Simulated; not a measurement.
Single-point calculation, with input and output: LaPt$_{2}$B$_{2}$C

The run: single-point calculation of LaPt$_{2}$B$_{2}$C (I4/mmm, 6 atoms in the cell). Method and program: DFT PBE, scalar-relativistic, plane waves, PAW, no spin polarisation.

The structure derives from a Materials Project entry. It belongs to a series of runs on one base structure; here: bands on a fine mesh, Fermi surface. Figures and captions count atoms from 1; the log counts them from 0 in places.

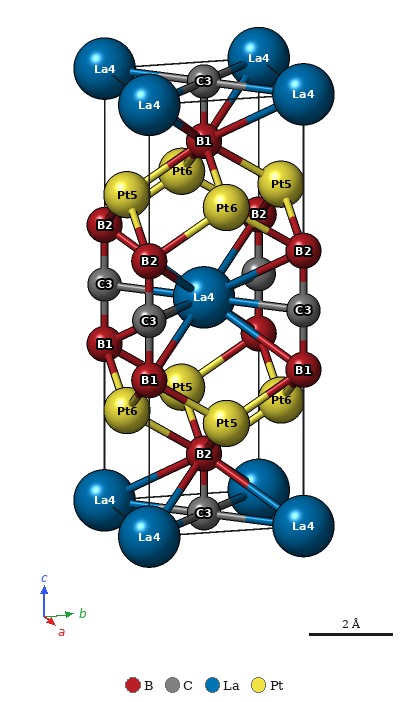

The structure (ball-and-stick view of the cell 2 times as large as that of the calculation, set on its symmetry axes, seen slightly off an axis; atoms are numbered from 1 in the order of the input).

The input
```yaml
crystal:
  lattice:
    - [-1.9494002357, 1.9494002357, 5.3939026521]
    - [1.9494002357, -1.9494002357, 5.3939026521]
    - [1.9494002357, 1.9494002357, -5.3939026521]
  atoms:
    - { symbol: B, position: [0.362185, 0.362185, 0.0] }
    - { symbol: B, position: [0.637815, 0.637815, 0.0] }
    - { symbol: C, position: [0.5, 0.5, 0.0] }
    - { symbol: La, position: [0.0, 0.0, 0.0] }
    - { symbol: Pt, position: [0.75, 0.25, 0.5] }
    - { symbol: Pt, position: [0.25, 0.75, 0.5] }
basis:
  ecutwfc: 420
  ecutrho_ratio: 4
kpoints:
  mp_grid: { grid: [10, 10, 10] }
hamiltonian:
  xc: pbe
scf:
  occupations: { method: gaussian, width: 0.05 }
output:
  forces: true
  stress: true
  eigenvalues: true
  eigenstates:
    nscf_kmesh: { grid: [16, 16, 16] }
    de_dk: true
    e_range: [-2.5, 2.5]
  write_density: true
  write_potential: true
  elf: true
  volumetric_format: npy
```

Hardware: 8 threads of Intel Xeon @ 2.50GHz (Skylake/Cascade Lake), 189 GiB of memory available, shared host.

Launched with:
```bash
dft run input.yaml --threads 8 --pin off --max-ram 15360MiB --backend cpu --events-out ev --progress --plain --runs-dir out
```

The program's output
```
Engine: dft, x86_64-unknown-linux-gnu
Pseudopotentials: kind: paw
Pseudopotential: B, paw, valence charge 3, recommended cutoff 420 eV (normal), B.paw
Pseudopotential: C, paw, valence charge 4, recommended cutoff 420 eV (normal), C.paw
Pseudopotential: La, paw, valence charge 11, recommended cutoff 420 eV (normal), La.paw
Pseudopotential: Pt, paw, valence charge 18, recommended cutoff 420 eV (normal), Pt.paw
Functional definition: PBE
  parameter kappa = 0.804
  parameter beta = 0.06672455060314922
  exchange = pbe_x(kappa = kappa, mu = beta*pi^2/3)
  correlation = pbe_c(beta = beta)
Crystal: 6 atoms, lattice volume = 81.991 Å³
Basis set: ecut = 420 eV, 1631 PW (Γ), exchange–correlation on 90×90×90 points (8 copies of the dense FFT grid, shifted against one another)
Bands: 35, of which v1, the nominal top of the filled ones, is band 29 counted from 1 (28 counted from 0)
Symmetry: 16 space group operations
Space group: I4/mmm (ITA 139), of the structure as read, at distance tolerance 4.3e-5 Å
k-points: 102 of 1000
Non-local potential: B, projectors of the file, l = 0: 2, l = 1: 2, l = 2: 1
Non-local potential: C, projectors of the file, l = 0: 2, l = 1: 2, l = 2: 1
Non-local potential: La, projectors of the file, l = 0: 3, l = 1: 2, l = 2: 2, l = 3: 3
Non-local potential: Pt, projectors of the file, l = 0: 3, l = 1: 2, l = 2: 2, l = 3: 1
PAW form: soft (Blöchl's): semilocal exchange-correlation on the pseudo side does not see the compensation charge
PAW one-centre angular grid: B, 110 points (default); XC on 64 Gauss nodes
PAW one-centre angular grid: C, 110 points (default); XC on 64 Gauss nodes
PAW one-centre angular grid: La, 590 points (default); XC on 64 Gauss nodes
PAW one-centre angular grid: Pt, 590 points (default); XC on 64 Gauss nodes
Initial density: superposition of atomic densities (neutral atoms: chi_scale 0, normalization atom), corrected by the library's trained network
Initial wavefunctions: pseudopotential atomic-orbital guess
Functional: x = pbe(κ = 0.804, μ = 0.2195149727645171), c = pbe(β = 0.06672455060314922)
SCF iter   1: F=—  HF=-31862.723067 eV  |F-HF|=—  |Δ(HF+E_count)|=         —  Δρ=4.29e-3  dr2=2.19e-2  ethr=1.77e-3  ⟨swp⟩=5.1  Hψ=13660  notcnv=0
preconditioner: auto → Kerker (q_TF=auto, 2.568 Å⁻¹)  [metal: Δε(μ)=0.013 eV  Ē_g=8.575 eV  σ=0.050 eV  W_gap=0.15  n_scr=32 (ndim 8)  ℏωp=25.6 eV  f_vac=0.000  D(μ)=2.50/eV (n_scr^D=16)]
SCF iter   2: F=—  HF=-31862.720370 eV  |F-HF|=—  |Δ(HF+E_count)|=   2.70e-3  Δρ=1.75e-3  dr2=2.16e-3  ethr=3.84e-5  ⟨swp⟩=2.2  Hψ=7194  notcnv=0  defer=15
SCF iter   3: F=—  HF=-31862.720564 eV  |F-HF|=—  |Δ(HF+E_count)|=   1.94e-4  Δρ=8.76e-4  dr2=7.52e-4  ethr=3.79e-6  ⟨swp⟩=1.6  Hψ=4087  notcnv=0  defer=15
SCF iter   4: F=—  HF=-31862.720529 eV  |F-HF|=—  |Δ(HF+E_count)|=   3.47e-5  Δρ=1.85e-4  dr2=6.03e-5  ethr=1.32e-6  ⟨swp⟩=2.0  Hψ=5853  notcnv=0  defer=15
SCF iter   5: F=—  HF=-31862.720522 eV  |F-HF|=—  |Δ(HF+E_count)|=   6.46e-6  Δρ=7.18e-5  dr2=6.49e-6  ethr=1.06e-7  ⟨swp⟩=2.2  Hψ=5297  notcnv=0  defer=15
SCF iter   6: F=—  HF=-31862.720521 eV  |F-HF|=—  |Δ(HF+E_count)|=   1.03e-6  Δρ=1.74e-5  dr2=3.11e-7  ethr=1.14e-8  ⟨swp⟩=2.0  Hψ=5484  notcnv=0  defer=15
SCF iter   7: F=—  HF=-31862.720558 eV  |F-HF|=—  |Δ(HF+E_count)|=   3.62e-5  Δρ=3.70e-6  dr2=2.10e-8  ethr=5.46e-10  ⟨swp⟩=2.0  Hψ=5975  notcnv=0  defer=17
SCF iter   8: F=—  HF=-31862.720558 eV  |F-HF|=—  |Δ(HF+E_count)|=  7.57e-10  Δρ=9.97e-7  dr2=1.16e-9  ethr=3.69e-11  ⟨swp⟩=2.2  Hψ=5742  notcnv=0  defer=17
SCF iter   9: F=—  HF=-31862.720558 eV  |F-HF|=—  |Δ(HF+E_count)|=  2.18e-11  Δρ=2.12e-7  dr2=3.92e-11  ethr=2.03e-12  ⟨swp⟩=2.0  Hψ=5725  notcnv=0  defer=21
SCF iter  10: F=-31862.720558 eV  HF=-31862.720558 eV  |F-HF|=1.09e-11  |Δ(HF+E_count)|=  1.46e-11  Δρ=5.91e-8  dr2=3.25e-12  ethr=1.00e-12  ⟨swp⟩=11.1  Hψ=20657  notcnv=0
SCF 1 converged in 10 iterations: F = -31862.720558 eV  dr2 = 3.25e-12
  greatest PAW one-centre occupation: 1.000 electrons in one spin orbital (limit 2), on the Pt atom at site 5 (counted from 0), in its partial waves of l = 0
```

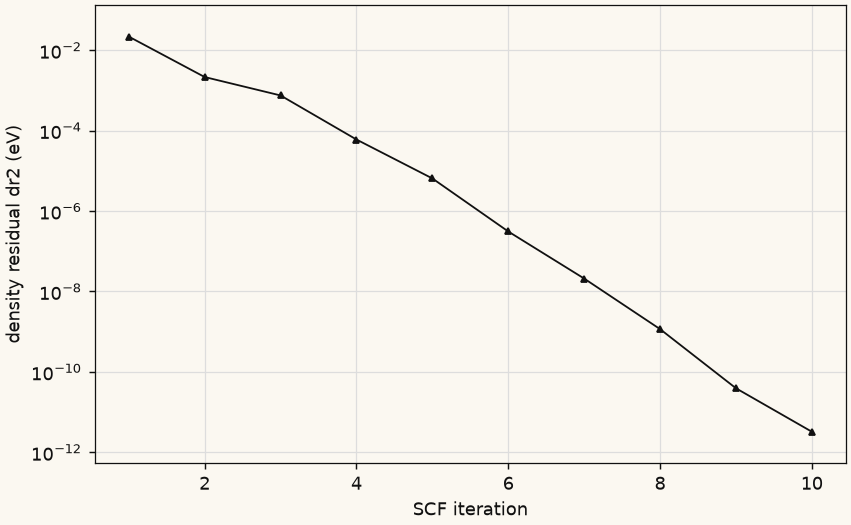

Convergence of the self-consistent field: density residual dr2 against the SCF iteration. The residual falls at every step.

```
NSCF: frozen V_eff on 349 k-points
SCF converged after 10 iterations
Free energy (F): -31862.720558 eV
Harris-Foulkes:  -31862.720558 eV  (|F-HF|=1.09e-11)
Internal energy: -31862.717520 eV  (E = F + TS)
E sigma→0 (E₀):  -31862.719039 eV
Entropy (-TS):   -0.003038 eV (-0.506 meV/atom)
Fermi energy:    16.526489 eV
--- Per-component energies (eV) ---
  E_band       = -423.455784
  E_kinetic    = 1652.909467
  E_local      = -5065.649083  (includes V_loc(G=0)·N_el)
  E_nonlocal   = 542.619375
  E_hartree    = 1995.534081
  E_xc         = -777.152841
  E_vxc        = -891.718082  (∫ρ·V_xc dr)
  E_paw        = -24580.504504  (= ΣΔE_a)
  E_vpaw       = -652.686122  (= ΣTr[D̂ρ^β])
  E_aug_tail   = 0.000382  (compensation charges beyond the density's cutoff)
  E_ewald      = -5630.474397
  E_smearing   = -0.003038  (= −TS)
  E_closure    = -0.000000  (closes the sum)
  Σ components = -31862.720558   (vs F -31862.720558, Δ=0.00e0)
--- Forces (eV/Å), atoms counted from 1 ---
  atom   1  B     -0.00000000     0.00000000    -0.05638798
  atom   2  B      0.00000000     0.00000000     0.05638798
  atom   3  C      0.00000000    -0.00000000    -0.00000000
  atom   4  La    -0.00000000     0.00000000     0.00000000
  atom   5  Pt     0.00000000     0.00000000    -0.00000000
  atom   6  Pt    -0.00000000     0.00000000     0.00000000
  max |Σ_I F_I| component: 2.78e-17 eV/Å
--- Stress (GPa, compression-positive) ---
       -0.384812      -0.000000       0.000000
       -0.000000      -0.384812      -0.000000
        0.000000      -0.000000      -0.254720
  P = ⅓ Tr σ = -0.3414 GPa (-3.414 kbar)
--- Band table (eV; the first three rows and the last of 102) ---
  k-point 0: bands = ["-82.7033", "-82.6788", "-37.0907", "-37.0907", "-36.8485", "-36.8485", "-36.8335", "-36.7809", "-15.8519", "0.2243", "0.5282", "0.5282", "3.4048", "6.7552", "7.2663", "9.8702", "10.2287", "10.6395", "10.6395", "12.3500", "13.1362", "13.1362", "13.3766", "14.8342", "14.8976", "14.8976", "15.3307", "15.3307", "15.9599", "16.3285", "16.8251", "18.8634", "18.9883", "19.0150", "19.1402"]
  k-point 1: bands = ["-82.7022", "-82.6800", "-37.0936", "-37.0657", "-36.8749", "-36.8463", "-36.8310", "-36.7834", "-15.8420", "0.2435", "0.3496", "0.4725", "3.7108", "6.9793", "7.3054", "9.9205", "10.2113", "10.6233", "10.7959", "12.3402", "12.7633", "12.9358", "13.4285", "14.4260", "14.4412", "14.5750", "14.8332", "15.3512", "16.5701", "16.6331", "16.9070", "18.9088", "18.9869", "19.0179", "19.0741"]
  k-point 2: bands = ["-82.6991", "-82.6830", "-37.1010", "-37.0000", "-36.9435", "-36.8406", "-36.8243", "-36.7899", "-15.8163", "0.0558", "0.2919", "0.3300", "4.2187", "7.3827", "7.5472", "9.9668", "10.1758", "10.9780", "11.2275", "11.7746", "12.2240", "12.4560", "13.1685", "13.8706", "13.8970", "14.0531", "14.6579", "15.3558", "16.6595", "16.8642", "17.6574", "18.9960", "18.9971", "18.9993", "19.0302"]
  k-point 101: bands = ["-82.7033", "-82.6788", "-37.0907", "-37.0907", "-36.8485", "-36.8485", "-36.8336", "-36.7809", "-15.8487", "0.0680", "0.5407", "0.5407", "3.6881", "6.0755", "8.3642", "9.4185", "10.2337", "10.5541", "10.5541", "12.4668", "12.4668", "12.8365", "13.5777", "14.2512", "14.8168", "14.8168", "14.8344", "16.3285", "17.4237", "17.7716", "17.7716", "18.5085", "19.0042", "19.0316", "19.3385"]
--- Fermi surface from the table of eigenstates, both spin states counted (twice the sheets' area in a run without spin) ---
  How far the three rows differ hints at the mesh's error and does not bound it.
  reading                E - E_F (eV)   area (Å⁻²)  resistivity times mean free path along x, y, z (Ω·m²), under one mean free path over the surface
  by tetrahedra                0.0244       22.632  1.4402e-15  1.4402e-15  1.2015e-15
  by the states' slopes        0.0104       23.099  1.4701e-15  1.4701e-15  1.1035e-15
  on every second point        0.0412       22.798  1.3981e-15  1.3981e-15  1.2398e-15
```

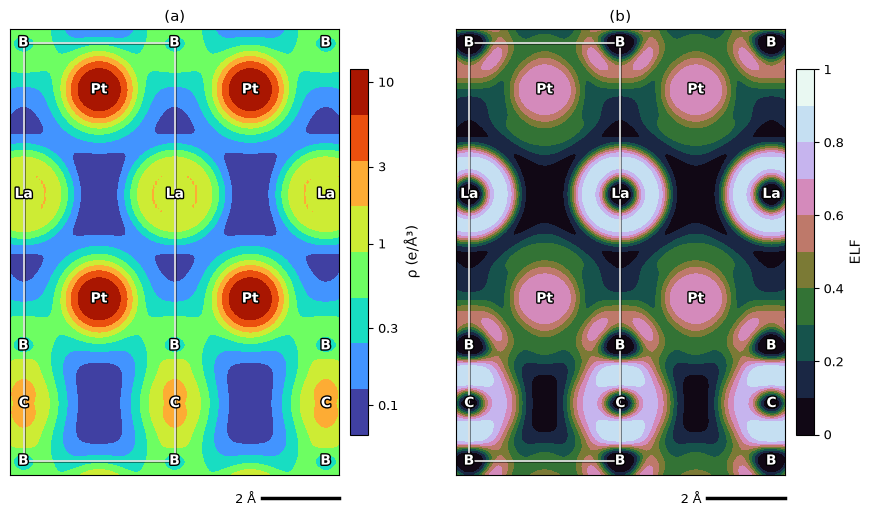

(a) valence electron density; (b) ELF on the (010) plane of the conventional cell. Atoms in the plane: B, C, La and Pt. B–Pt (2.29 Å): ρ at the midpoint is about 0.63 e/Å³, with its minimum of 0.52 e/Å³ about 0.9 Å from B; the ELF peaks at about 0.65 in the valence shell of B, 0.7 Å from its nucleus, and drops to about 0.35 between the two atoms. Away from the nuclei the density in this plane falls to 0.07 e/Å³ at its lowest. The strong features right at La and Pt lie inside the PAW spheres (semicore, d or f shells) and say nothing about bonding. In a PAW calculation such maps are meaningful between the atoms, not at the nuclei.

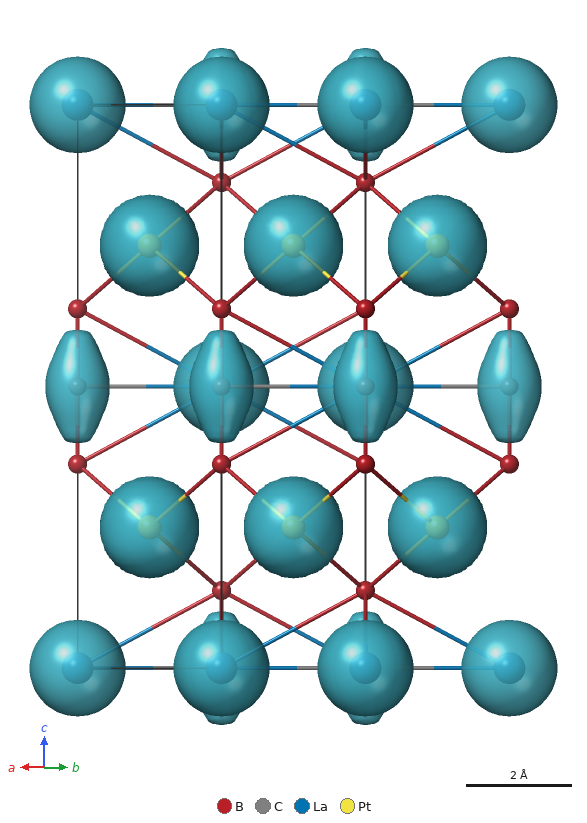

Isosurface of the valence charge density (pseudo) at 1 e/Å³ (cyan), seen along [110]. Sticks mark near contacts. The outline is the cell set on symmetry axes. At this value the density breaks into separate islands; it holds about 60 % of the electrons treated as valence (semicore included). It is pinched off along the B–Pt (2.29 Å), La–C (2.76 Å) and La–B (3.13 Å) contacts. On the grid the lowest density along these lines, outside the cores, is 1.4 e/Å³ (B–C, 1.49 Å), 0.52 e/Å³ (B–Pt, 2.29 Å), 0.24 e/Å³ (La–C, 2.76 Å) and 0.15 e/Å³ (La–B, 3.13 Å).

Key numbers

| quantity | value |
| --- | --- |
| outcome | converged |
| space group (tolerance 0.01 Å) | I4/mmm (139) |
| electrons treated | 57 |
| free energy | −31862.7206 eV |
| Fermi energy | 16.526 eV |
| gap on the k-point mesh | none (metallic) |
| pressure | −0.34 GPa |
| largest force (length of the vector) | 0.056 eV/Å |
| wall time | 17 s (CPU time 2 min) |
| peak memory | 0.95 GiB |

Notes

Spin–orbit coupling is left out, which matters for Pt.
